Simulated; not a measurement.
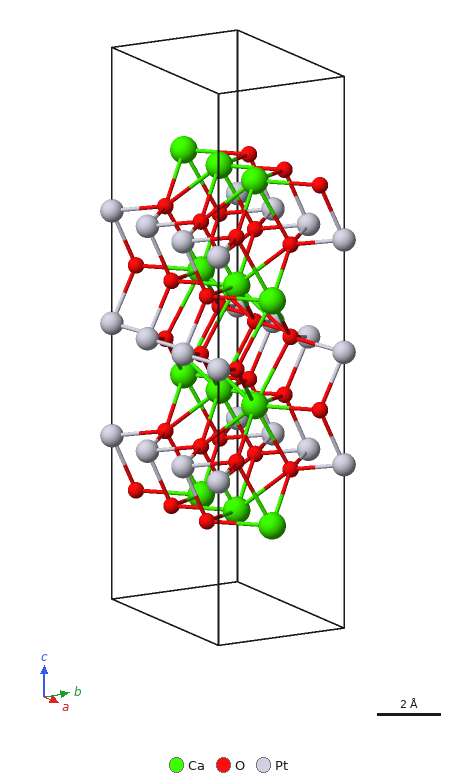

*The structure as given in the input (ball-and-stick view of the 3 × 1 repeat of the cell, with the vacuum cut short, seen slightly off an axis). An atom can appear more than once, as a periodic image.*

# Geometry relaxation of Ca4Pt3O10 (part 1 of 3)

- system: Ca4Pt3O10 (slab, 17 atoms in the cell)
- method: DFT PBE, scalar-relativistic, plane waves, PAW, no spin polarisation

The structure derives from an entry of the Crystallography Open Database. The input holds or restrains some coordinates. Forces given for the steps count only the free coordinates. It belongs to a series of runs on one base structure; here: clean surface, atoms relaxed.

Input file:
```yaml
crystal:
  lattice:
    - [3.1232, 0.0, 0.0]
    - [-1.5616, 4.956, 0.0]
    - [0.0, 0.0, 28.0188502602]
  atoms:
    - { symbol: Ca, position: [0.7492, 0.4984, 0.3033671946] }
    - { symbol: O, position: [0.084, 0.168, 0.3033671946] }
    - { symbol: O, position: [0.3755, 0.751, 0.3571921515] }
    - { symbol: Pt, position: [0.0, 0.0, 0.3689114631] }
    - { symbol: O, position: [0.6245, 0.249, 0.380630785] }
    - { symbol: Ca, position: [0.2508, 0.5016, 0.4344557315] }
    - { symbol: O, position: [0.916, 0.832, 0.4344557315] }
    - { symbol: O, position: [0.6245, 0.249, 0.4882806884] }
    - { symbol: Pt, position: [0.0, 0.0, 0.5] }
    - { symbol: O, position: [0.3755, 0.751, 0.5117193116] }
    - { symbol: Ca, position: [0.7492, 0.4984, 0.5655442685] }
    - { symbol: O, position: [0.084, 0.168, 0.5655442685] }
    - { symbol: O, position: [0.3755, 0.751, 0.619369215] }
    - { symbol: Pt, position: [0.0, 0.0, 0.6310885369] }
    - { symbol: O, position: [0.6245, 0.249, 0.6428078485] }
    - { symbol: Ca, position: [0.2508, 0.5016, 0.6966328054] }
    - { symbol: O, position: [0.916, 0.832, 0.6966328054] }
basis:
  ecutwfc: 420.0
  fft_grid_basis: typed
kpoints:
  mp_grid: { grid: [9, 5, 1] }
hamiltonian:
  xc: pbe
scf:
  occupations: { method: gaussian, width: 0.05 }
output:
  forces: true
  eigenvalues: true
efield:
  axis: 3
  dipole_correction: true
  ramp_width: 0.04
relax:
  adjacent_minimum: "off"
  f_tol: 0.04
  max_steps: 40
  constraints: [{ sites: [0, 1, 2, 3, 4, 5, 6, 7] }]
```

Run on 2 threads of Arm Neoverse V1, 24 GiB of memory available, shared host.

Command:
```bash
dft run input.yaml --threads 2 --pin off --max-ram 4423MiB --backend cpu --events-out ev --progress --plain --runs-dir out
```

Log:
```
Warning: crystal.symmetry: narrowed to the stabiliser of the k-point mesh — unitary ops 2 → 1; excluded 1 operation that carries a point of the 9×5×1 mesh (shift [0, 0, 0]) off the mesh (the run samples exactly the mesh kpoints.mp_grid names, as under crystal.symmetry.detect: false, and its converged state has the mesh's symmetry, not the crystal's; ε∞, the Born charges and the force constants of a linear response (`dielectric:` by the response, `phonons.method: dfpt`) are averaged over those of the crystal's operations that the state keeps within a tolerance, where `mesh_tensors`, `unaveraged_element` or `gamma_mean_max_change_ev_ang2` stands beside them; a row that `dielectric.field_direction` solves alone is averaged likewise, with nothing beside; a Γ-centred mesh of equal divisions is mapped onto itself by every operation and keeps the whole group, as does a half-shifted one under kpoints.further_shifts: images)
Engine: dft, aarch64-unknown-linux-gnu
Pseudopotentials: kind: paw
Pseudopotential: Ca, paw, valence charge 10, recommended cutoff 420 eV (normal), Ca.paw
Pseudopotential: O, paw, valence charge 6, recommended cutoff 420 eV (normal), O.paw
Pseudopotential: Pt, paw, valence charge 18, recommended cutoff 420 eV (normal), Pt.paw
Functional definition: PBE
  parameter kappa = 0.804
  parameter beta = 0.06672455060314922
  exchange = pbe_x(kappa = kappa, mu = beta*pi^2/3)
  correlation = pbe_c(beta = beta)
Crystal: 17 atoms, lattice volume = 433.692 Å³
Basis set: ecut = 420 eV, 8489 PW (Γ), exchange–correlation on 48×72×384 points (8 copies of the dense FFT grid, shifted against one another)
Bands: 94, of which v1, the nominal top of the filled ones, is band 77 counted from 1 (76 counted from 0)
Symmetry: 1 space group operations
k-points: 23 of 45 (time reversal used)
Non-local potential: Ca, projectors of the file, l = 0: 3, l = 1: 2, l = 2: 2
Non-local potential: O, projectors of the file, l = 0: 2, l = 1: 2, l = 2: 1
Non-local potential: Pt, projectors of the file, l = 0: 3, l = 1: 2, l = 2: 2, l = 3: 1
PAW form: soft (Blöchl's): semilocal exchange-correlation on the pseudo side does not see the compensation charge
PAW one-centre angular grid: Ca, 110 points (default); XC on 64 Gauss nodes
PAW one-centre angular grid: O, 110 points (default); XC on 64 Gauss nodes
PAW one-centre angular grid: Pt, 590 points (default); XC on 64 Gauss nodes
Initial density: superposition of atomic densities (neutral atoms: chi_scale 0, normalization atom), corrected by the library's trained network
Initial wavefunctions: pseudopotential atomic-orbital guess
Functional: x = pbe(κ = 0.804, μ = 0.2195149727645171), c = pbe(β = 0.06672455060314922)
SCF iter   1: F=—  HF=-50512.590377 eV  |F-HF|=—  |Δ(HF+E_count)|=         —  Δρ=3.93e-3  dr2=8.53e-2  ethr=1.77e-3  p=0.000 e·Å  D=1.47e-13 V/Å  ΔV_dip=-0.00 eV  dr2_dipole=5.77e-8  V_vac-E_F(+/−)=2.56/2.56 eV  ⟨swp⟩=9.9  Hψ=10899  notcnv=0  defer=52
efield: sawtooth ramp at fractional position 0.9800 (placed from the atoms, in the widest stretch of the axis that holds none; the zero of the levels goes with the place), width 0.0400; the density the first Hamiltonian is built on has a dipole p = 0.000 e·Å; the dipole correction subtracts the counter field D = 1.47e-13 V/Å, which shifts the + side's vacuum level by -0.00 eV against the − side's; the planar-averaged density in the ramp window peaks in size at 4.9e-6 e/Å³
preconditioner: auto → Resta (q_TF=auto, 2.296 Å⁻¹)  ε∞=3.3  [insulator: Δε(μ)=1.289 eV  Ē_g=13.023 eV  σ=0.050 eV  W_gap=1.00  n_scr=90 (ndim 8)  ℏωp=19.7 eV  f_vac=0.522  D(μ)=0.00/eV (n_scr^D=0)  ε∞_Penn≈3.3  vacuum switching on, ρ_ref=1.2e-2 e/Å³]
SCF iter   2: F=—  HF=-50512.588184 eV  |F-HF|=—  |Δ(HF+E_count)|=   2.19e-3  Δρ=2.25e-3  dr2=1.80e-2  ethr=5.54e-5  p=0.000 e·Å  D=3.13e-5 V/Å  ΔV_dip=-0.00 eV  dr2_dipole=9.59e-8  V_vac-E_F(+/−)=2.22/2.22 eV  ⟨swp⟩=2.0  Hψ=3495  notcnv=0  defer=224
SCF iter   3: F=—  HF=-50512.589567 eV  |F-HF|=—  |Δ(HF+E_count)|=   1.38e-3  Δρ=1.09e-3  dr2=6.22e-3  ethr=1.17e-5  p=-0.000 e·Å  D=-1.36e-5 V/Å  ΔV_dip=0.00 eV  dr2_dipole=2.26e-8  V_vac-E_F(+/−)=2.07/2.06 eV  ⟨swp⟩=2.0  Hψ=3024  notcnv=0  defer=224
SCF iter   4: F=—  HF=-50512.590203 eV  |F-HF|=—  |Δ(HF+E_count)|=   6.36e-4  Δρ=3.84e-4  dr2=8.89e-4  ethr=4.04e-6  p=0.000 e·Å  D=5.36e-7 V/Å  ΔV_dip=-0.00 eV  dr2_dipole=8.50e-10  V_vac-E_F(+/−)=1.95/1.95 eV  ⟨swp⟩=2.0  Hψ=3027  notcnv=0  defer=224
SCF iter   5: F=—  HF=-50512.590281 eV  |F-HF|=—  |Δ(HF+E_count)|=   7.82e-5  Δρ=1.85e-4  dr2=1.70e-4  ethr=5.77e-7  p=-0.000 e·Å  D=-1.25e-6 V/Å  ΔV_dip=0.00 eV  dr2_dipole=2.78e-10  V_vac-E_F(+/−)=1.91/1.91 eV  ⟨swp⟩=2.0  Hψ=2972  notcnv=0  defer=224
SCF iter   6: F=-50512.590285 eV  HF=-50512.590287 eV  |F-HF|=2.01e-6  |Δ(HF+E_count)|=   6.20e-6  Δρ=8.42e-5  dr2=2.79e-5  ethr=2.60e-8  p=0.000 e·Å  D=7.81e-7 V/Å  ΔV_dip=-0.00 eV  dr2_dipole=6.98e-11  V_vac-E_F(+/−)=1.91/1.91 eV  ⟨swp⟩=13.9  Hψ=11767  notcnv=0
SCF 1 converged in 6 iterations: F = -50512.590285 eV  dr2 = 2.79e-5
  greatest PAW one-centre occupation: 1.000 electrons in one spin orbital (limit 2), on the Pt atom at site 8 (counted from 0), in its partial waves of l = 0
relax step   1: F+E_penalty+E_count = -50512.59028487 eV  Δ(F+E_penalty+E_count) = +0.000e0 eV  max|allowed force component| = 1.437e0 eV/Å  Δτ_max = 0.0000 Å  (6 SCF iters, dr2 threshold 4.00e-5 eV, accepted)
Initial density: handed on by an earlier stage of this run
Initial wavefunctions: those handed on with the density
iter 1 solved again at ethr=2.55e-4 eV; its pass at ethr=3.10e-3 eV (dr2=3.93e-1 eV) is discarded
SCF iter   1: F=—  HF=-50513.062052 eV  |F-HF|=—  |Δ(HF+E_count)|=         —  Δρ=1.38e-2  dr2=4.01e-1  ethr=2.55e-4  p=0.000 e·Å  D=1.70e-6 V/Å  ΔV_dip=-0.00 eV  dr2_dipole=3.66e-2  V_vac-E_F(+/−)=1.93/1.93 eV  ⟨swp⟩=1.6  Hψ=8521  notcnv=0  defer=172
efield: sawtooth ramp at fractional position 0.9800 (handed on by an earlier solve), width 0.0400; the density the first Hamiltonian is built on has a dipole p = 0.000 e·Å; the dipole correction subtracts the counter field D = 1.70e-6 V/Å, which shifts the + side's vacuum level by -0.00 eV against the − side's; the planar-averaged density in the ramp window peaks in size at 2.9e-6 e/Å³
preconditioner: auto → Resta (q_TF=auto, 2.296 Å⁻¹)  ε∞=3.3  [insulator: Δε(μ)=1.156 eV  Ē_g=12.988 eV  σ=0.050 eV  W_gap=1.00  n_scr=90 (ndim 8)  ℏωp=19.7 eV  f_vac=0.524  D(μ)=0.00/eV (n_scr^D=0)  ε∞_Penn≈3.3  vacuum switching on, ρ_ref=1.2e-2 e/Å³]
SCF iter   2: F=—  HF=-50512.995659 eV  |F-HF|=—  |Δ(HF+E_count)|=   6.64e-2  Δρ=7.15e-3  dr2=7.90e-2  ethr=2.55e-4  p=-0.080 e·Å  D=-3.33e-2 V/Å  ΔV_dip=0.93 eV  dr2_dipole=9.45e-5  V_vac-E_F(+/−)=2.80/1.87 eV  ⟨swp⟩=3.0  Hψ=3997  notcnv=0  defer=180
SCF iter   3: F=—  HF=-50512.998074 eV  |F-HF|=—  |Δ(HF+E_count)|=   2.41e-3  Δρ=3.65e-3  dr2=4.10e-2  ethr=5.13e-5  p=-0.084 e·Å  D=-3.50e-2 V/Å  ΔV_dip=0.98 eV  dr2_dipole=3.01e-3  V_vac-E_F(+/−)=2.89/1.91 eV  ⟨swp⟩=2.4  Hψ=3502  notcnv=0  defer=197
SCF iter   4: F=—  HF=-50512.995856 eV  |F-HF|=—  |Δ(HF+E_count)|=   2.22e-3  Δρ=1.17e-3  dr2=5.07e-3  ethr=2.66e-5  p=-0.105 e·Å  D=-4.36e-2 V/Å  ΔV_dip=1.22 eV  dr2_dipole=1.36e-6  V_vac-E_F(+/−)=3.11/1.89 eV  ⟨swp⟩=2.3  Hψ=3130  notcnv=0  defer=200
SCF iter   5: F=—  HF=-50512.995401 eV  |F-HF|=—  |Δ(HF+E_count)|=   4.55e-4  Δρ=3.38e-4  dr2=5.01e-4  ethr=3.29e-6  p=-0.109 e·Å  D=-4.57e-2 V/Å  ΔV_dip=1.28 eV  dr2_dipole=6.06e-8  V_vac-E_F(+/−)=3.17/1.89 eV  ⟨swp⟩=2.0  Hψ=3097  notcnv=0  defer=200
SCF iter   6: F=—  HF=-50512.995391 eV  |F-HF|=—  |Δ(HF+E_count)|=   9.47e-6  Δρ=1.84e-4  dr2=1.53e-4  ethr=3.26e-7  p=-0.111 e·Å  D=-4.63e-2 V/Å  ΔV_dip=1.30 eV  dr2_dipole=4.38e-6  V_vac-E_F(+/−)=3.19/1.89 eV  ⟨swp⟩=2.0  Hψ=3040  notcnv=0  defer=200
SCF iter   7: F=-50512.995375 eV  HF=-50512.995376 eV  |F-HF|=7.55e-7  |Δ(HF+E_count)|=   1.54e-5  Δρ=5.80e-5  dr2=1.17e-5  ethr=6.49e-8  p=-0.112 e·Å  D=-4.67e-2 V/Å  ΔV_dip=1.31 eV  dr2_dipole=2.98e-7  V_vac-E_F(+/−)=3.20/1.89 eV  ⟨swp⟩=14.0  Hψ=12367  notcnv=0
SCF 2 converged in 7 iterations: F = -50512.995375 eV  dr2 = 1.17e-5
  greatest PAW one-centre occupation: 1.000 electrons in one spin orbital (limit 2), on the Pt atom at site 3 (counted from 0), in its partial waves of l = 0
relax step   2: F+E_penalty+E_count = -50512.99537524 eV  Δ(F+E_penalty+E_count) = -4.051e-1 eV  max|allowed force component| = 3.976e-1 eV/Å  Δτ_max = 0.1951 Å  (7 SCF iters, dr2 threshold 1.00e-4 eV, accepted)
```

Timing: the PBE relaxation behind this (17 atoms in its input) took 6.1 min of wall time on 2 threads of Arm Neoverse V1. The machine was shared, so the time is rough. The program was a development build.
